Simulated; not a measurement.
Molecular dynamics of C$_{3}$H$_{11}$BClN (part 1 of 3)

- system: C$_{3}$H$_{11}$BClN
- method: RKS revPBE/6-31G*

The geometry comes from this level: PBE0-D4/def2-TZVP. Figures and captions count atoms from 1; the log counts them from 0 in places.

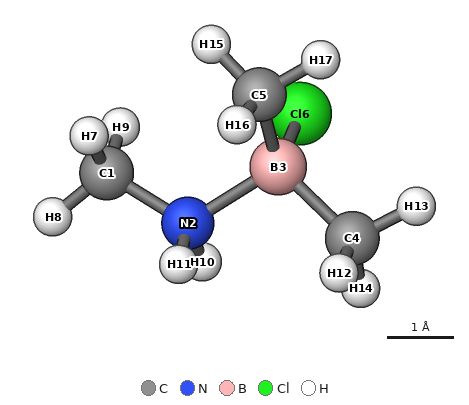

The starting structure (ball-and-stick view, seen at a tilt; atoms are numbered from 1 in the order of the input).

### The input
```yaml
crystal:
  periodic: [false, false, false]
  atoms:
    - {symbol: C, position_ang: [-1.633242, -0.702140, -1.073953]}
    - {symbol: N, position_ang: [-0.182030, -0.681177, -0.832229]}
    - {symbol: B, position_ang: [0.407318, 0.516286, 0.126795]}
    - {symbol: C, position_ang: [1.973928, 0.219406, 0.273224]}
    - {symbol: C, position_ang: [-0.426704, 0.570362, 1.489077]}
    - {symbol: Cl, position_ang: [0.112774, 2.054073, -0.937407]}
    - {symbol: H, position_ang: [-2.144453, -0.887552, -0.132019]}
    - {symbol: H, position_ang: [-1.897892, -1.476382, -1.795039]}
    - {symbol: H, position_ang: [-1.924406, 0.276720, -1.450420]}
    - {symbol: H, position_ang: [0.310287, -0.581744, -1.717130]}
    - {symbol: H, position_ang: [0.119033, -1.564821, -0.427959]}
    - {symbol: H, position_ang: [2.171015, -0.701738, 0.837878]}
    - {symbol: H, position_ang: [2.459058, 1.030195, 0.822164]}
    - {symbol: H, position_ang: [2.494783, 0.140523, -0.688266]}
    - {symbol: H, position_ang: [-1.480277, 0.833767, 1.358047]}
    - {symbol: H, position_ang: [-0.382074, -0.377391, 2.042092]}
    - {symbol: H, position_ang: [0.003882, 1.331216, 2.145348]}
basis:
  gaussian: {orbitals: "6-31G*"}
hamiltonian: {xc: {name: revPBE}}
md: {timestep: 0.5 fs, n_steps: 50, ensemble: nvt_langevin, temperature: 700, initial_velocities: maxwell_boltzmann, friction: 0.01, seed: 566}
```

Command:
```bash
dft run in.yaml --threads 4 --pin off --events-out ev --progress --plain --max-ram 11315MiB
```

### The program's output
```
Functional definition: revPBE
  name "revPBE"
  cite "Zhang & Yang, Phys. Rev. Lett. 80, 890 (1998) doi:10.1103/PhysRevLett.80.890"
  cite "Perdew, Burke & Ernzerhof, Phys. Rev. Lett. 77, 3865 (1996) doi:10.1103/PhysRevLett.77.3865"
  parameter kappa = 1.245
  parameter beta = 0.06672455060314922
  exchange = pbe_x(kappa = kappa, mu = beta*pi^2/3)
  correlation = pbe_c(beta = beta)
1545 factors; their error is unknown
mean field evaluation 1: about -17963.4387 eV, gradient 7.6e1 eV
mean field evaluation 2: about -17948.0378 eV, gradient 1.1e2 eV
mean field evaluation 4: about -17976.9922 eV, gradient 5.7e0 eV
mean field evaluation 8: about -17976.9716 eV, gradient 3.8e-1 eV
mean field evaluation 16: about -17976.9719 eV, gradient 7.3e-5 eV
mean field -17976.97185376 eV, -660.6415303964 hartree, gradient 2.2e-5 eV, S^2 0.000000; 0 other end points of the search recorded, 0 dependent functions left out
the calculation of the forces begins
reference -17976.97188758 eV, -660.6415316393 hartree; 29, 29 occupied and 87, 87 virtual orbitals, 1545 factors
md step     0: t =     0.00 fs  T =   658.8 K  F+E_penalty+E_count = -17976.97185376 eV  E_kin = 1.447712 eV  (28 SCF iters)
these checks for a lower state are left out or cut short: starts, cluster_reference, orbital_swaps, neighbouring_geometries, increment
1545 factors; their error is unknown
mean field -17976.94515013 eV, -660.6405490561 hartree, gradient 2.3e-5 eV, S^2 0.000000; 0 other end points of the search recorded, 0 dependent functions left out
the calculation of the forces begins
reference -17976.94518403 eV, -660.6405503021 hartree; 29, 29 occupied and 87, 87 virtual orbitals, 1545 factors
md step     1: t =     0.50 fs  T =   608.5 K  F+E_penalty+E_count = -17976.94515013 eV  E_kin = 1.337043 eV  (30 SCF iters)
[... from here on the SCF iterations and repeated set-up lines of each step are left out, up to the last step ...]
md step     2: t =     1.00 fs  T =   587.7 K  F+E_penalty+E_count = -17976.84914327 eV  E_kin = 1.291476 eV  (29 SCF iters)
md step     3: t =     1.50 fs  T =   523.0 K  F+E_penalty+E_count = -17976.71557622 eV  E_kin = 1.149266 eV  (30 SCF iters)
md step     4: t =     2.00 fs  T =   491.2 K  F+E_penalty+E_count = -17976.57544859 eV  E_kin = 1.079435 eV  (29 SCF iters)
md step     5: t =     2.50 fs  T =   436.3 K  F+E_penalty+E_count = -17976.44565884 eV  E_kin = 0.958678 eV  (29 SCF iters)
md step     6: t =     3.00 fs  T =   393.4 K  F+E_penalty+E_count = -17976.34293636 eV  E_kin = 0.864359 eV  (30 SCF iters)
md step     7: t =     3.50 fs  T =   378.7 K  F+E_penalty+E_count = -17976.27181883 eV  E_kin = 0.832252 eV  (29 SCF iters)
md step     8: t =     4.00 fs  T =   353.2 K  F+E_penalty+E_count = -17976.22341710 eV  E_kin = 0.776091 eV  (30 SCF iters)
md step     9: t =     4.50 fs  T =   355.0 K  F+E_penalty+E_count = -17976.19180799 eV  E_kin = 0.780055 eV  (29 SCF iters)
md step    10: t =     5.00 fs  T =   348.3 K  F+E_penalty+E_count = -17976.17707213 eV  E_kin = 0.765393 eV  (29 SCF iters)
md step    11: t =     5.50 fs  T =   337.5 K  F+E_penalty+E_count = -17976.16989457 eV  E_kin = 0.741695 eV  (29 SCF iters)
md step    12: t =     6.00 fs  T =   316.1 K  F+E_penalty+E_count = -17976.16176717 eV  E_kin = 0.694582 eV  (30 SCF iters)
md step    13: t =     6.50 fs  T =   295.7 K  F+E_penalty+E_count = -17976.14395543 eV  E_kin = 0.649760 eV  (29 SCF iters)
md step    14: t =     7.00 fs  T =   297.2 K  F+E_penalty+E_count = -17976.11310966 eV  E_kin = 0.652979 eV  (30 SCF iters)
md step    15: t =     7.50 fs  T =   294.7 K  F+E_penalty+E_count = -17976.07702366 eV  E_kin = 0.647681 eV  (30 SCF iters)
md step    16: t =     8.00 fs  T =   280.6 K  F+E_penalty+E_count = -17976.04975178 eV  E_kin = 0.616674 eV  (30 SCF iters)
md step    17: t =     8.50 fs  T =   290.5 K  F+E_penalty+E_count = -17976.04558660 eV  E_kin = 0.638333 eV  (29 SCF iters)
md step    18: t =     9.00 fs  T =   322.2 K  F+E_penalty+E_count = -17976.07330106 eV  E_kin = 0.708035 eV  (30 SCF iters)
md step    19: t =     9.50 fs  T =   344.6 K  F+E_penalty+E_count = -17976.13526140 eV  E_kin = 0.757198 eV  (29 SCF iters)
md step    20: t =    10.00 fs  T =   371.4 K  F+E_penalty+E_count = -17976.21235679 eV  E_kin = 0.816065 eV  (29 SCF iters)
md step    21: t =    10.50 fs  T =   429.7 K  F+E_penalty+E_count = -17976.28166428 eV  E_kin = 0.944293 eV  (29 SCF iters)
md step    22: t =    11.00 fs  T =   479.1 K  F+E_penalty+E_count = -17976.32599241 eV  E_kin = 1.052856 eV  (29 SCF iters)
md step    23: t =    11.50 fs  T =   512.7 K  F+E_penalty+E_count = -17976.33810890 eV  E_kin = 1.126628 eV  (29 SCF iters)
md step    24: t =    12.00 fs  T =   498.6 K  F+E_penalty+E_count = -17976.32839570 eV  E_kin = 1.095584 eV  (29 SCF iters)
md step    25: t =    12.50 fs  T =   499.1 K  F+E_penalty+E_count = -17976.31044179 eV  E_kin = 1.096648 eV  (30 SCF iters)
md step    26: t =    13.00 fs  T =   477.0 K  F+E_penalty+E_count = -17976.28812552 eV  E_kin = 1.048228 eV  (30 SCF iters)
md step    27: t =    13.50 fs  T =   477.0 K  F+E_penalty+E_count = -17976.26387845 eV  E_kin = 1.048119 eV  (30 SCF iters)
md step    28: t =    14.00 fs  T =   485.8 K  F+E_penalty+E_count = -17976.24095425 eV  E_kin = 1.067397 eV  (31 SCF iters)
md step    29: t =    14.50 fs  T =   491.3 K  F+E_penalty+E_count = -17976.22206296 eV  E_kin = 1.079494 eV  (31 SCF iters)
md step    30: t =    15.00 fs  T =   504.9 K  F+E_penalty+E_count = -17976.21021422 eV  E_kin = 1.109489 eV  (30 SCF iters)
md step    31: t =    15.50 fs  T =   492.9 K  F+E_penalty+E_count = -17976.21163696 eV  E_kin = 1.083156 eV  (29 SCF iters)
md step    32: t =    16.00 fs  T =   497.1 K  F+E_penalty+E_count = -17976.22461515 eV  E_kin = 1.092272 eV  (30 SCF iters)
md step    33: t =    16.50 fs  T =   517.9 K  F+E_penalty+E_count = -17976.25106683 eV  E_kin = 1.138135 eV  (29 SCF iters)
md step    34: t =    17.00 fs  T =   550.5 K  F+E_penalty+E_count = -17976.29166175 eV  E_kin = 1.209765 eV  (30 SCF iters)
md step    35: t =    17.50 fs  T =   545.2 K  F+E_penalty+E_count = -17976.33286733 eV  E_kin = 1.198047 eV  (30 SCF iters)
md step    36: t =    18.00 fs  T =   589.4 K  F+E_penalty+E_count = -17976.35823962 eV  E_kin = 1.295109 eV  (29 SCF iters)
md step    37: t =    18.50 fs  T =   592.9 K  F+E_penalty+E_count = -17976.35664461 eV  E_kin = 1.302857 eV  (30 SCF iters)
md step    38: t =    19.00 fs  T =   565.8 K  F+E_penalty+E_count = -17976.32846739 eV  E_kin = 1.243322 eV  (29 SCF iters)
md step    39: t =    19.50 fs  T =   541.9 K  F+E_penalty+E_count = -17976.29121643 eV  E_kin = 1.190706 eV  (28 SCF iters)
md step    40: t =    20.00 fs  T =   529.2 K  F+E_penalty+E_count = -17976.27380761 eV  E_kin = 1.162928 eV  (29 SCF iters)
md step    41: t =    20.50 fs  T =   511.0 K  F+E_penalty+E_count = -17976.28627265 eV  E_kin = 1.122966 eV  (29 SCF iters)
md step    42: t =    21.00 fs  T =   521.6 K  F+E_penalty+E_count = -17976.32262864 eV  E_kin = 1.146242 eV  (29 SCF iters)
md step    43: t =    21.50 fs  T =   555.0 K  F+E_penalty+E_count = -17976.36914599 eV  E_kin = 1.219540 eV  (30 SCF iters)
md step    44: t =    22.00 fs  T =   561.2 K  F+E_penalty+E_count = -17976.40807950 eV  E_kin = 1.233217 eV  (29 SCF iters)
md step    45: t =    22.50 fs  T =   581.2 K  F+E_penalty+E_count = -17976.42179653 eV  E_kin = 1.277245 eV  (29 SCF iters)
md step    46: t =    23.00 fs  T =   557.0 K  F+E_penalty+E_count = -17976.40343751 eV  E_kin = 1.224009 eV  (29 SCF iters)
md step    47: t =    23.50 fs  T =   525.8 K  F+E_penalty+E_count = -17976.36127350 eV  E_kin = 1.155511 eV  (29 SCF iters)
md step    48: t =    24.00 fs  T =   499.0 K  F+E_penalty+E_count = -17976.30594412 eV  E_kin = 1.096503 eV  (29 SCF iters)
md step    49: t =    24.50 fs  T =   453.7 K  F+E_penalty+E_count = -17976.24266939 eV  E_kin = 0.996986 eV  (30 SCF iters)
these checks for a lower state are left out or cut short: starts, cluster_reference, orbital_swaps, neighbouring_geometries, increment
1545 factors; their error is unknown
mean field -17976.17924541 eV, -660.6124025770 hartree, gradient 2.4e-5 eV, S^2 0.000000; 0 other end points of the search recorded, 0 dependent functions left out
the calculation of the forces begins
reference -17976.17928020 eV, -660.6124038554 hartree; 29, 29 occupied and 87, 87 virtual orbitals, 1545 factors
1545 factors; their error is unknown
mean field evaluation 416: about -17976.2846 eV, gradient 6.3e-2 eV
mean field -17976.17924541 eV, -660.6124025770 hartree, gradient 3.3e-5 eV, S^2 0.000000; 1 other end points of the search recorded, 0 dependent functions left out
the calculation of the forces begins
reference -17976.17928020 eV, -660.6124038554 hartree; 29, 29 occupied and 87, 87 virtual orbitals, 1545 factors
md step    50: t =    25.00 fs  T =   453.0 K  F+E_penalty+E_count = -17976.17924541 eV  E_kin = 0.995414 eV  (29 SCF iters)
```

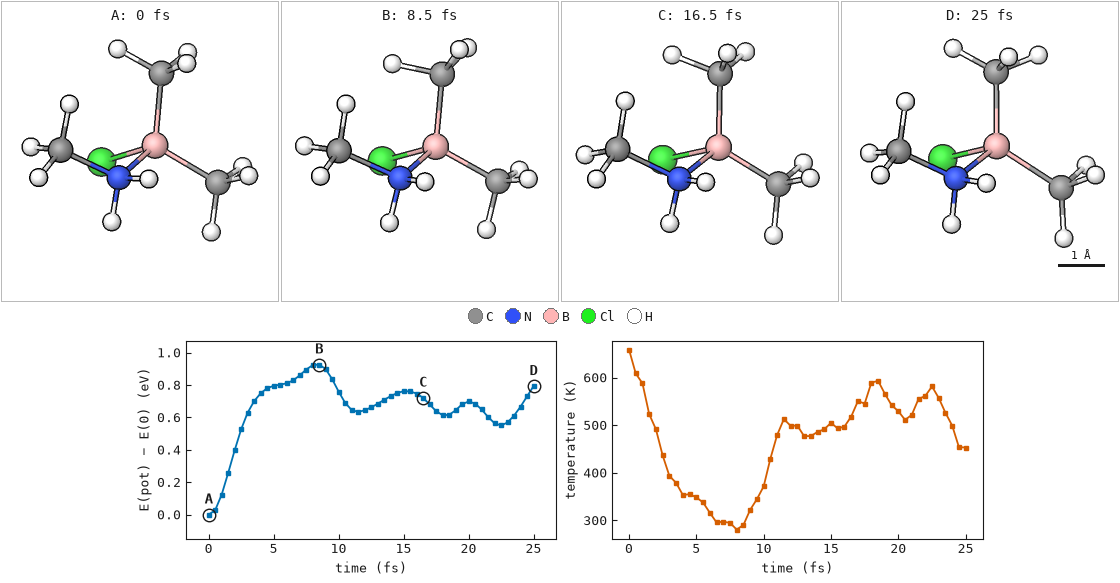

Frames of the molecular dynamics (ball-and-stick, seen at a tilt) above the curves, on which the letters mark them. The trajectory kept here has 51 frames over 25 fs. The temperature starts at 659 K, ranges from 281 to 659 K and averages 522 K over the second half. The potential energy ends 0.793 eV above its first value. After an unweighted best fit of the last frame on the first, the root-mean-square displacement is 0.21 Å, and H15 has moved furthest (0.39 Å).

```
Total energy: -17976.17928020 eV, -660.6124038554 hartree
Atom 0 at    -1.718261    -0.761512    -1.060481 Å, force    -0.986739    -0.248905     0.608824 eV/Å
Atom 1 at    -0.293703    -0.761759    -0.811328 Å, force     2.938933    -0.312879    -0.166663 eV/Å
Atom 2 at     0.415768     0.489207     0.110723 Å, force     0.503954     0.760339    -0.786442 eV/Å
Atom 3 at     2.072356     0.170792     0.231359 Å, force     0.022411     1.337638     2.755770 eV/Å
Atom 4 at    -0.499361     0.920964     1.370303 Å, force     0.573193    -3.029934     1.986777 eV/Å
Atom 5 at     0.136562     1.976335    -1.017979 Å, force     0.284418     0.673905    -1.205532 eV/Å
Atom 6 at    -2.265937    -0.653165    -0.097529 Å, force     0.275817    -0.329265    -0.252930 eV/Å
Atom 7 at    -2.030443    -1.673476    -1.593439 Å, force    -0.166132     0.140082    -0.098404 eV/Å
Atom 8 at    -1.908988     0.146610    -1.595823 Å, force    -0.470271     0.652541    -0.837130 eV/Å
Atom 9 at     0.297034    -0.712651    -1.699386 Å, force    -1.072683     0.015620     0.825512 eV/Å
Atom 10 at     0.020011    -1.649588    -0.386826 Å, force    -0.180759     0.022094     0.166691 eV/Å
Atom 11 at     2.233337    -0.637652     1.012724 Å, force     0.013975     0.252244    -0.616084 eV/Å
Atom 12 at     2.537205     1.128715     0.820418 Å, force    -0.941838    -1.818461    -1.408522 eV/Å
Atom 13 at     2.771278    -0.031699    -0.612022 Å, force    -0.639488     0.109178    -0.044037 eV/Å
Atom 14 at    -1.413428     1.501148     1.162660 Å, force     0.332221     0.121629     0.098879 eV/Å
Atom 15 at    -0.824249    -0.057522     1.935589 Å, force     0.075510     1.179583    -0.598415 eV/Å
Atom 16 at     0.177490     1.353177     2.150792 Å, force    -0.562522     0.474590    -0.428294 eV/Å
Dipole moment:    -0.351334    -1.155601    -0.214578 e Å
```

### Trajectory as extended XYZ (Å, eV, eV/Å), 28 of the 51 frames kept, from step=0 to step=50
```
17
Properties=species:S:1:pos:R:3:forces:R:3 step=0 time_fs=0.0 energy=-17976.97185 temperature=658.8
C    -1.6332   -0.7021   -1.0740   -0.3732  -0.1025  -0.1187
N    -0.1820   -0.6812   -0.8322    0.0595   0.1421   0.1182
B     0.4073    0.5163    0.1268    0.0705   0.1574   0.1297
C     1.9739    0.2194    0.2732    0.0383  -0.0502  -0.0196
C    -0.4267    0.5704    1.4891   -0.0266  -0.0277   0.0341
Cl    0.1128    2.0541   -0.9374   -0.0475   0.4809  -0.2875
H    -2.1445   -0.8876   -0.1320   -0.1873  -0.0739   0.3113
H    -1.8979   -1.4764   -1.7950   -0.1251  -0.2889  -0.2726
H    -1.9244    0.2767   -1.4504   -0.1127   0.3148  -0.1360
H     0.3103   -0.5817   -1.7171    0.2613  -0.0073  -0.4895
H     0.1190   -1.5648   -0.4280    0.1623  -0.5015   0.1866
H     2.1710   -0.7017    0.8379    0.1132  -0.3226   0.1966
H     2.4591    1.0302    0.8222    0.1792   0.2763   0.1923
H     2.4948    0.1405   -0.6883    0.2331  -0.0386  -0.3223
H    -1.4803    0.8338    1.3580   -0.3793   0.0972   0.0040
H    -0.3821   -0.3774    2.0421   -0.0029  -0.3171   0.2284
H     0.0039    1.3312    2.1453    0.1372   0.2616   0.2451
17
Properties=species:S:1:pos:R:3:forces:R:3 step=2 time_fs=1.0 energy=-17976.84914 temperature=587.7
C    -1.6323   -0.6977   -1.0794   -0.4275  -0.9774   1.3335
N    -0.1820   -0.6813   -0.8306   -0.0416  -0.8580   1.0528
B     0.4088    0.5223    0.1250    0.2968  -0.1283   0.2581
C     1.9687    0.2175    0.2798    0.9128   1.0970   0.0439
C    -0.4205    0.5781    1.4823   -0.0970  -0.7094   1.1591
Cl    0.1133    2.0485   -0.9371   -0.0705   0.5563  -0.3210
H    -2.1623   -0.8755   -0.1244    0.1617  -0.0064  -0.1484
H    -1.8918   -1.4895   -1.7627   -0.2570  -0.5280  -0.6621
H    -1.9308    0.2542   -1.4356   -0.3330   1.2645  -0.6596
H     0.2797   -0.6082   -1.7165    0.7387   0.1381  -1.0785
H     0.1227   -1.5956   -0.4246   -0.1963   0.5018  -0.1749
H     2.1691   -0.7136    0.8281    0.1751  -0.1847   0.2231
H     2.4850    1.0809    0.8234   -0.4934  -0.9368  -0.3765
H     2.4778    0.1624   -0.7033    0.1254  -0.1148   0.0151
H    -1.4625    0.8546    1.2925   -0.4058   0.1162   0.2344
H    -0.4178   -0.3812    2.1113   -0.0097   0.7058  -0.7333
H     0.0057    1.3373    2.1673   -0.0787   0.0640  -0.1657
17
Properties=species:S:1:pos:R:3:forces:R:3 step=4 time_fs=2.0 energy=-17976.57545 temperature=491.2
C    -1.6309   -0.6938   -1.0850   -0.5885  -1.5542   2.2473
N    -0.1813   -0.6827   -0.8282    0.0722  -1.4013   1.0442
B     0.4102    0.5285    0.1244    0.5185  -0.4378   0.3492
C     1.9636    0.2163    0.2853    1.5747   1.5831  -0.0357
C    -0.4144    0.5860    1.4775   -0.4390  -0.9644   1.9657
Cl    0.1143    2.0418   -0.9367   -0.0917   0.6479  -0.3638
H    -2.1774   -0.8619   -0.1201    0.4232   0.0216  -0.4486
H    -1.8913   -1.5057   -1.7365   -0.3028  -0.5783  -0.8454
H    -1.9437    0.2430   -1.4280   -0.4149   1.7656  -0.9914
H     0.2590   -0.6252   -1.7298    0.8024   0.1688  -0.8943
H     0.1212   -1.6238   -0.4254   -0.3900   1.1714  -0.3905
H     2.1698   -0.7313    0.8216    0.1693   0.1583   0.1107
H     2.5030    1.1203    0.8215   -0.8824  -1.6701  -0.6132
H     2.4671    0.1845   -0.7159    0.0083  -0.2014   0.3352
H    -1.4465    0.8787    1.2289   -0.2874   0.0789   0.5047
H    -0.4547   -0.3743    2.1761    0.0483   1.2520  -1.4706
H     0.0057    1.3423    2.1875   -0.2198  -0.0403  -0.5035
```

Run time: the run behind this (17 atoms in its input) needed 87 s (wall time) on 4 threads of Arm Neoverse V1. The host was shared, and the program was a development build.
